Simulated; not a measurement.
# Formation energy of Cl_P in GaP

Cl on a P site (Cl_P) in GaP (F4̄3m), in a supercell of 54 atoms. The energies are r²SCAN results of an electronic-structure code. Formation energies are given with chemical potentials of the pure elements. For P that is the P-rich limit. Other conditions shift all charge states alike, by an amount that depends on the compounds of Cl too. Each straight piece belongs to one charge state, whose charge is the slope; dots mark the transition levels.

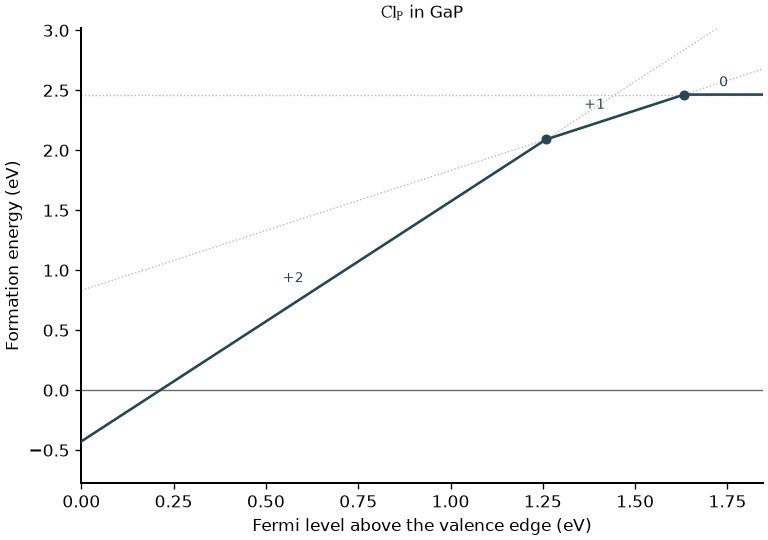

From the valence edge to the conduction edge the lowest charge state goes +2 → +1 → 0. The transition levels are ε(+2/+1) = 1.26 eV and ε(+1/0) = 1.63 eV, counted from the valence edge. The formation energy is negative below about 0.2 eV; the crystal would take up the defect until the Fermi level leaves that range.

Charge states from +2 to −1 were run. In charge state −1 carriers would sit in a band of the host, so it is left out. Charged states carry corrections for the periodic images and the potential's zero, of up to 0.57 eV. The gap is 1.85 eV in r²SCAN, as a rule still less than the measured one. The chemical potential of Cl is that of the pure element; where a compound with the host's elements holds it more firmly, the true limit is lower, which raises all these energies alike and leaves the levels alone.

Values given without a source come from calculations.

Measured cost of this study's runs, whether or not they are used above, all on 4 threads of Arm Neoverse V2, shared host:

| run | level | formula | atoms | charge | k-mesh | cutoff | runs | wall time |
| --- | --- | --- | --- | --- | --- | --- | --- | --- |
| relaxation of atoms | r2SCAN, spin-polarised | Ga27P26Cl | 54 | -1 | 2×2×2 | 500 eV | 1 | 28 min |
| relaxation of atoms | r2SCAN | Ga27P26Cl | 54 | 0 | 2×2×2 | 500 eV | 1 | 8.7 min |
| relaxation of atoms | r2SCAN, spin-polarised | Ga27P26Cl | 54 | +1 | 2×2×2 | 500 eV | 1 | 20 min |
| relaxation of atoms | r2SCAN | Ga27P26Cl | 54 | +2 | 2×2×2 | 500 eV | 1 | 6.5 min |
| relaxation of atoms | r2SCAN, spin-polarised | Ga27P26Cl | 54 | 0 | 2×2×2 | 500 eV | 1 | 27 min |
| relaxation of atoms | r2SCAN | GaP | 2 | 0 | 6×6×6 | 500 eV | 1 | 1.9 s |
| SCF and fields at the nuclei, from a saved state | r2SCAN, spin-polarised | Ga27P26Cl | 54 | -1 | 2×2×2 | 500 eV | 1 | 2.8 min |
| SCF, from a saved state | r2SCAN | Ga27P26Cl | 54 | 0 | 2×2×2 | 500 eV | 4 | 77 s to 2 min each |
| SCF and fields at the nuclei, from a saved state | r2SCAN, spin-polarised | Ga27P26Cl | 54 | +1 | 2×2×2 | 500 eV | 1 | 2.5 min |
| SCF, from a saved state | r2SCAN | Ga27P26Cl | 54 | +2 | 2×2×2 | 500 eV | 1 | 68 s |
| SCF and fields at the nuclei, from a saved state | r2SCAN, spin-polarised | Ga27P26Cl | 54 | 0 | 2×2×2 | 500 eV | 1 | 2.9 min |
| SCF and bands | r2SCAN | GaP | 2 | 0 | 6×6×6 | 500 eV | 1 | 3 s |
| place-levels (post-processing) | r2SCAN | Ga27P26Cl | 54 | 0 | – | – | 1 | 0.4 s |

Each time is that of one step. Some steps read the files of earlier runs, which need not all be listed here.
